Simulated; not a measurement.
## Field-gradient calculation of NbRu3

- system: NbRu3 (R-3m, 4 atoms in the cell)
- method: DFT, LDA, PAW with the program's default frozen-core files, scalar-relativistic, no spin polarisation

The structure derives from an entry of the Crystallography Open Database. It belongs to a series of runs on one base structure; here: equal xy, yz and zx shear strains of -1 %, PAW files.

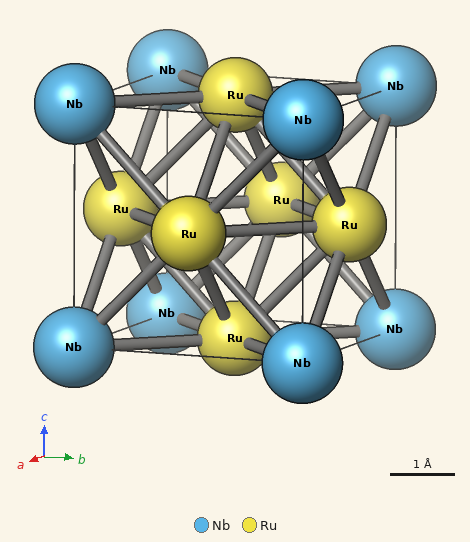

*The input geometry (ball-and-stick view of the cell of the calculation, seen slightly off an axis). An atom can appear more than once, as a periodic image.*

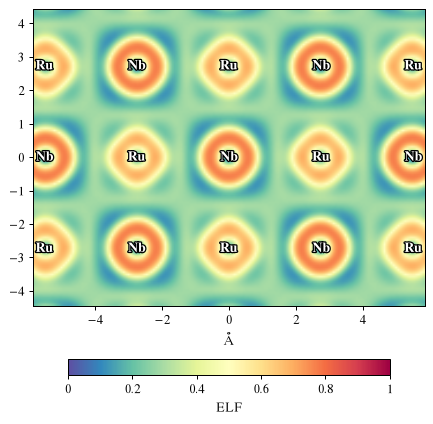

*ELF on the (101) plane of the conventional cell.*

The section cuts through Nb and Ru sites. Nb–Ru (2.76 Å): the ELF is about 0.30 at the midpoint; no localised pair between them. The strong features right at Nb and Ru lie inside the PAW spheres (semicore, d or f shells) and say nothing about bonding. The fields are those of the smooth PAW valence density.

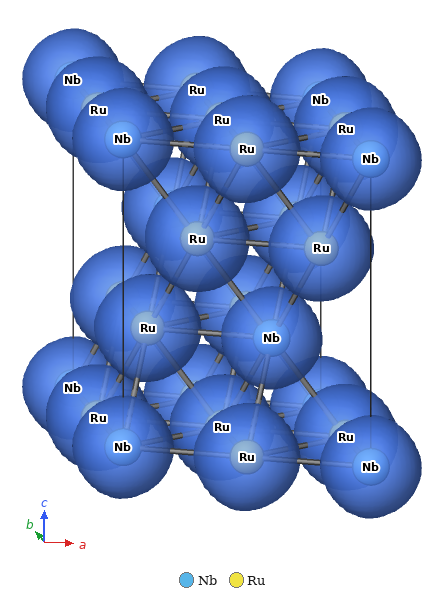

*Isosurface of the valence pseudo-density at 0.5 e/Å³ (blue), seen slightly off an axis. Sticks mark near contacts. The outline is the cell set on symmetry axes.*

At this value the density breaks into separate islands; it holds about 80 % of the electrons treated as valence (semicore included). It is pinched off along the Nb–Ru (2.73 Å) and Ru–Ru (2.73 Å) contacts. On the grid the lowest density along these lines, outside the cores, is 0.36 e/Å³ (Nb–Ru, 2.73 Å) and 0.37 e/Å³ (Ru–Ru, 2.73 Å).

The input and output of the run follow.

### Input
```yaml
crystal:
  lattice:
    - [3.88, -0.0194, -0.0194]
    - [-0.0194, 3.88, -0.0194]
    - [-0.0194, -0.0194, 3.88]
  atoms:
    - { symbol: Nb, position: [0.0, 0.0, 0.0] }
    - { symbol: Ru, position: [0.0, 0.5, 0.5] }
    - { symbol: Ru, position: [0.5, 0.0, 0.5] }
    - { symbol: Ru, position: [0.5, 0.5, 0.0] }
kpoints:
  mp_grid: { grid: [9, 9, 9] }
scf:
  occupations: { method: fermi_dirac, width: 0.05 }
hamiltonian:
  xc: lda
  pseudopotentials: { kind: paw }
output:
  forces: true
  stress: true
  eigenvalues: true
  efg: { contact_densities: true }
  write_density: true
  write_potential: true
  elf: true
  volumetric_format: npy
```

Launched with:
```bash
dft run input.yaml --threads 1 --pin off --max-ram 4096MiB --backend cpu --events-out ev --progress --plain --runs-dir out
```

### The program's output
```
Nb, Ru: output.efg is read without spin–orbit coupling, which moves field gradients at and beside such atoms by some per cent and up to a factor of two; PAW files take it under magnetization.noncollinear and magnetization.spin_orbit
Engine: dft, aarch64-unknown-linux-gnu
Pseudopotentials: kind: paw
Pseudopotential: Nb, paw, valence charge 13, recommended cutoff 420 eV (normal), Nb.paw
Pseudopotential: Ru, paw, valence charge 16, recommended cutoff 420 eV (normal), Ru.paw
Functional definition: SPW92
  exchange = slater_x
  correlation = pw_c
Crystal: 4 atoms, lattice volume = 58.407 Å³
Basis set: ecut = 420 eV, 1165 PW (Γ)
Bands: 37, of which v1, the nominal top of the filled ones, is band 31 counted from 1 (30 counted from 0)
Symmetry: 12 space group operations
Space group: R-3m (ITA 166), of the structure as read, at distance tolerance 3.9e-5 Å
k-points: 85 of 729
Non-local potential: Nb, projectors of the file, l = 0: 3, l = 1: 2, l = 2: 2, l = 3: 1
Non-local potential: Ru, projectors of the file, l = 0: 3, l = 1: 2, l = 2: 2, l = 3: 1
PAW form: soft (Blöchl's): semilocal exchange-correlation on the pseudo side does not see the compensation charge
PAW frozen core: Nb, regenerated for the run's functional, and the local potential with it (the file was generated under x = pbe(κ = 0.804, μ = 0.2195149727645171), c = pbe(β = 0.06672455060314922))
PAW frozen core: Ru, regenerated for the run's functional, and the local potential with it (the file was generated under x = pbe(κ = 0.804, μ = 0.2195149727645171), c = pbe(β = 0.06672455060314922))
PAW one-centre angular grid: Nb, 590 points (default); XC on 64 Gauss nodes
PAW one-centre angular grid: Ru, 590 points (default); XC on 64 Gauss nodes
Initial density: superposition of atomic densities (neutral atoms: chi_scale 0, normalization atom), corrected by the library's trained network
Initial wavefunctions: pseudopotential atomic-orbital guess
Functional: x = slater, c = lda
SCF iter   1: F=—  HF=-21717.886959 eV  |F-HF|=—  |Δ(HF+E_count)|=         —  Δρ=1.00e-2  dr2=4.52e-2  ethr=1.77e-3  ⟨swp⟩=5.3  Hψ=10732  notcnv=0
preconditioner: auto → Kerker (q_TF=auto, 2.748 Å⁻¹)  [metal: Δε(μ)=0.008 eV  Ē_g=4.617 eV  σ=0.050 eV  W_gap=0.04  n_scr=18 (ndim 8)  ℏωp=26.2 eV  f_vac=0.000  D(μ)=5.56/eV (n_scr^D=80)]
SCF iter   2: F=—  HF=-21717.883572 eV  |F-HF|=—  |Δ(HF+E_count)|=   3.39e-3  Δρ=4.50e-3  dr2=8.64e-3  ethr=7.41e-5  ⟨swp⟩=1.5  Hψ=4165  notcnv=0  defer=7
SCF iter   3: F=—  HF=-21717.882584 eV  |F-HF|=—  |Δ(HF+E_count)|=   9.88e-4  Δρ=6.54e-4  dr2=1.19e-4  ethr=1.42e-5  ⟨swp⟩=2.2  Hψ=4546  notcnv=0  defer=7
SCF iter   4: F=—  HF=-21717.882576 eV  |F-HF|=—  |Δ(HF+E_count)|=   8.26e-6  Δρ=8.77e-5  dr2=4.46e-6  ethr=1.95e-7  ⟨swp⟩=2.1  Hψ=4988  notcnv=0  defer=7
SCF iter   5: F=—  HF=-21717.882575 eV  |F-HF|=—  |Δ(HF+E_count)|=   1.32e-6  Δρ=3.16e-5  dr2=7.67e-7  ethr=7.30e-9  ⟨swp⟩=2.0  Hψ=4401  notcnv=0  defer=7
SCF iter   6: F=-21717.882575 eV  HF=-21717.882575 eV  |F-HF|=2.68e-9  |Δ(HF+E_count)|=   1.12e-7  Δρ=6.01e-6  dr2=1.36e-8  ethr=1.64e-10  ⟨swp⟩=8.1  Hψ=21011  notcnv=0
SCF 1 converged in 6 iterations: F = -21717.882575 eV  dr2 = 1.36e-8
  greatest PAW one-centre occupation: 0.999 electrons in one spin orbital (limit 2), on the Ru atom at site 3 (counted from 0), in its partial waves of l = 0
SCF converged after 6 iterations
Free energy (F): -21717.882575 eV
Harris-Foulkes:  -21717.882575 eV  (|F-HF|=2.68e-9)
Internal energy: -21717.838565 eV  (E = F + TS)
E sigma→0 (E₀):  -21717.860570 eV
Entropy (-TS):   -0.044010 eV (-11.003 meV/atom)
Fermi energy:    21.372445 eV
--- Per-component energies (eV) ---
  E_band       = -260.881096
  E_kinetic    = 1940.058058
  E_local      = -4653.430587  (includes V_loc(G=0)·N_el)
  E_nonlocal   = 1169.282971
  E_hartree    = 1499.573394
  E_xc         = -743.560818
  E_vxc        = -930.001889  (∫ρ·V_xc dr)
  E_paw        = -12989.336794  (= ΣΔE_a)
  E_vpaw       = -785.932849  (= ΣTr[D̂ρ^β])
  E_aug_tail   = -0.000656  (compensation charges beyond the density's cutoff)
  E_ewald      = -7942.564882
  E_core_change = 2.140749  (= ΣΔE_core)
  E_smearing   = -0.044010  (= −TS)
  E_closure    = 0.000000  (closes the sum)
  Σ components = -21717.882575   (vs F -21717.882575, Δ=0.00e0)
--- Forces (eV/Å), atoms counted from 1 ---
  atom   1  Nb    -0.00000000     0.00000000     0.00000000
  atom   2  Ru     0.00000000    -0.00000000    -0.00000000
  atom   3  Ru    -0.00000000    -0.00000000     0.00000000
  atom   4  Ru     0.00000000    -0.00000000     0.00000000
  max |Σ_I F_I| component: 2.68e-29 eV/Å
--- Stress (GPa, compression-positive) ---
      -11.391077       1.555611       1.555611
        1.555611     -11.391077       1.555611
        1.555611       1.555611     -11.391077
  P = ⅓ Tr σ = -11.3911 GPa (-113.911 kbar)
--- PAW observables at the nuclei: V_zz in 10²¹ V/m², potentials from the cell's mean, atoms counted from 1 ---
  atom   1  Nb V_zz =    -0.084111   η = 0.0000   by run symmetry: allowed
            electrostatic potential = -6148.686343 V   contact ρ = 538592.760349 e/Å³
  atom   2  Ru V_zz =    +0.760145   η = 0.5171   by run symmetry: allowed
            electrostatic potential = -6804.142833 V   contact ρ = 716489.663558 e/Å³
  atom   3  Ru V_zz =    +0.760145   η = 0.5171   by run symmetry: allowed
            electrostatic potential = -6804.142833 V   contact ρ = 716489.663558 e/Å³
  atom   4  Ru V_zz =    +0.760145   η = 0.5171   by run symmetry: allowed
            electrostatic potential = -6804.142833 V   contact ρ = 716489.663558 e/Å³
--- Band table (eV; the first three rows and the last of 85) ---
  k-point 0: bands = ["-50.9344", "-50.7967", "-50.7967", "-33.2012", "-21.2391", "-21.2391", "-21.2169", "-20.8538", "-20.8408", "-20.8408", "-20.6576", "-20.6576", "-20.6408", "-9.3219", "-9.3195", "-9.3195", "14.1632", "15.7246", "15.7246", "15.8812", "16.3174", "16.3183", "16.3183", "19.5362", "19.5362", "19.7555", "21.8613", "21.8613", "23.1522", "23.6814", "23.6814", "23.7002", "25.0094", "25.0094", "25.3483", "25.3483", "25.3633"]
  k-point 1: bands = ["-50.9307", "-50.8003", "-50.7966", "-33.2015", "-21.2290", "-21.2238", "-21.2045", "-20.8558", "-20.8449", "-20.8425", "-20.6722", "-20.6652", "-20.6504", "-9.3312", "-9.3235", "-9.3222", "14.3365", "15.8411", "15.8579", "15.9948", "16.3928", "16.4426", "16.4430", "19.4484", "19.6279", "19.8007", "21.7142", "21.8912", "22.9460", "22.9774", "23.0327", "23.6877", "24.4244", "24.8441", "24.9223", "24.9429", "25.1828"]
  k-point 2: bands = ["-50.9203", "-50.8107", "-50.7965", "-33.2023", "-21.2015", "-21.1873", "-21.1625", "-20.8627", "-20.8582", "-20.8472", "-20.7212", "-20.6846", "-20.6685", "-9.3579", "-9.3304", "-9.3292", "14.8316", "16.1436", "16.2337", "16.3236", "16.6126", "16.8121", "16.8125", "19.1126", "19.8888", "20.0280", "21.3134", "21.7341", "21.7364", "21.9564", "22.5407", "23.1500", "23.6880", "24.1398", "24.1760", "24.5474", "24.6101"]
  k-point 84: bands = ["-50.8469", "-50.8431", "-50.8352", "-33.1981", "-21.4190", "-21.1633", "-21.1618", "-21.1611", "-20.7051", "-20.7009", "-20.6548", "-20.6498", "-20.6468", "-9.3491", "-9.3454", "-9.3441", "16.0627", "16.1218", "16.1220", "16.4158", "18.9701", "19.0779", "19.2229", "19.3496", "19.4899", "19.6953", "19.9708", "19.9725", "21.9390", "22.1006", "22.2272", "22.6654", "23.2414", "23.6676", "23.8100", "24.7675", "24.8661"]
```

### File rho_z.tsv
```
# z_ang	rho[e/angstrom^3]
# format = dft-planar-average/11
# lattice	3.880000000	-0.019400000	-0.019400000
# lattice	-0.019400000	3.880000000	-0.019400000
# lattice	-0.019400000	-0.019400000	3.880000000
# sites	4
# site	41	0.000000000	0.000000000	0.000000000
# site	44	-0.019400000	1.930300000	1.930300000
# site	44	1.930300000	-0.019400000	1.930300000
# site	44	1.930300000	1.930300000	-0.019400000
0.000000	1.600788e0
0.143707	1.538177e0
0.287415	1.353849e0
0.431122	1.076524e0
0.574829	7.811339e-1
0.718536	5.523294e-1
0.862244	4.330832e-1
1.005951	4.158283e-1
1.149658	4.970169e-1
1.293366	7.023266e-1
1.437073	1.024588e0
1.580780	1.390226e0
1.724488	1.688541e0
1.868195	1.845398e0
2.011902	1.845398e0
2.155609	1.688541e0
2.299317	1.390226e0
2.443024	1.024588e0
2.586731	7.023266e-1
2.730439	4.970169e-1
2.874146	4.158283e-1
3.017853	4.330832e-1
3.161561	5.523294e-1
3.305268	7.811339e-1
3.448975	1.076524e0
3.592682	1.353849e0
3.736390	1.538177e0
```

### File v_z.tsv
```
# z_ang	v_es[eV]	v_tot[eV]
# format = dft-planar-average/11
# xc	lda
# density_cutoff_ev	1680
# datasets	Nb=:simpson_from_first_knot:soft:shift=-1634310	Ru=:simpson_from_first_knot:soft:shift=-1722341
# lattice	3.880000000	-0.019400000	-0.019400000
# lattice	-0.019400000	3.880000000	-0.019400000
# lattice	-0.019400000	-0.019400000	3.880000000
# sites	4
# site	41	0.000000000	0.000000000	0.000000000
# site	44	-0.019400000	1.930300000	1.930300000
# site	44	1.930300000	-0.019400000	1.930300000
# site	44	1.930300000	1.930300000	-0.019400000
0.000000	-1.388607e0	-1.656991e1
0.143707	-4.213051e-1	-1.547228e1
0.287415	2.283957e0	-1.236899e1
0.431122	6.210741e0	-7.805372e0
0.574829	1.060246e1	-2.655376e0
0.718536	1.456431e1	2.005875e0
0.862244	1.722703e1	5.123934e0
1.005951	1.802580e1	5.997729e0
1.149658	1.667924e1	4.315396e0
1.293366	1.338467e1	3.719683e-1
1.437073	8.938235e0	-4.857827e0
1.580780	4.367609e0	-1.015328e1
1.724488	6.375928e-1	-1.440284e1
1.868195	-1.469281e0	-1.676581e1
2.011902	-1.469281e0	-1.676581e1
2.155609	6.375928e-1	-1.440284e1
2.299317	4.367609e0	-1.015328e1
2.443024	8.938235e0	-4.857827e0
2.586731	1.338467e1	3.719683e-1
2.730439	1.667924e1	4.315396e0
2.874146	1.802580e1	5.997729e0
3.017853	1.722703e1	5.123934e0
3.161561	1.456431e1	2.005875e0
3.305268	1.060246e1	-2.655376e0
3.448975	6.210741e0	-7.805372e0
3.592682	2.283957e0	-1.236899e1
3.736390	-4.213051e-1	-1.547228e1
```

### Summary

```json
{"quantity": "outcome", "value": "converged"}
{"quantity": "space group (tolerance 0.01 Å)", "value": "R-3m (166)"}
{"quantity": "electrons treated", "value": "61"}
{"quantity": "free energy", "value": "−21717.8826 eV"}
{"quantity": "Fermi energy", "value": "21.372 eV"}
{"quantity": "pressure", "value": "−11.39 GPa"}
{"quantity": "field gradient V_zz (10²¹ V/m²)", "value": "Nb −0.0841, Ru 0.76, Ru 0.76, Ru 0.76"}
{"quantity": "largest force (length of the vector)", "value": "under 0.001 eV/Å"}
{"quantity": "hardware", "value": "1 thread of Arm Neoverse V1, 24 GiB of memory available, shared host"}
{"quantity": "wall time", "value": "13 s"}
{"quantity": "peak memory", "value": "0.46 GiB"}
```

### Remarks

Warnings of the run: the field gradients leave out spin–orbit coupling. The cell is under a tension of 11.4 GPa at this level, so it is not at its equilibrium volume.
